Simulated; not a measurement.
# CH₄: infrared lines

CH₄ (space group I4̄3m, No. 217), a = 4.251 Å. The modes were computed with LDA by density-functional perturbation theory on 4 × 4 × 4 wavevectors (a plane-wave cutoff of 1007 eV and 8 × 8 × 8 k-points). Each line is drawn with a width of 8 cm⁻¹, chosen for the plot; the lines are those of transverse modes, and the longitudinal ones of polar modes lie higher.

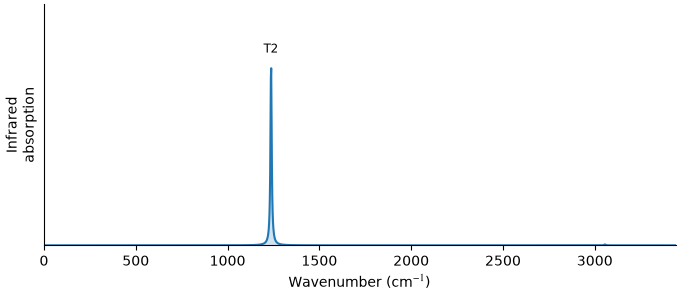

## Read from the plot

1. At which wavenumber is the strongest infrared line?
2. How many lines does the infrared spectrum show, counting those above 3 % of the strongest?

## Answers

1. 1237.0 cm⁻¹.
2. One, although there are 12 optical modes at the zone centre.

| frequency (cm⁻¹) | modes | symmetry | infrared (strongest = 100) |
| --- | --- | --- | --- |
| 208.7 | 3 | T1 | 0 |
| 1237.0 | 3 | T2 | 100 |
| 1435.4 | 2 | E | 0 |
| 2909.9 | 1 | A1 | 0 |
| 3054.9 | 3 | T2 | 0.5 |

Away from the zone centre this structure has imaginary frequencies with LDA, so it isn't stable at this level.

The run says nothing on whether this crystal structure is the stable one.

Run time: 2.8 min on 4 threads of Arm Neoverse V2, shared host (DFPT phonons, LDA, H4C, 5 atoms, k-mesh 8×8×8, cutoff 1006.8 eV, q-mesh 4×4×4).
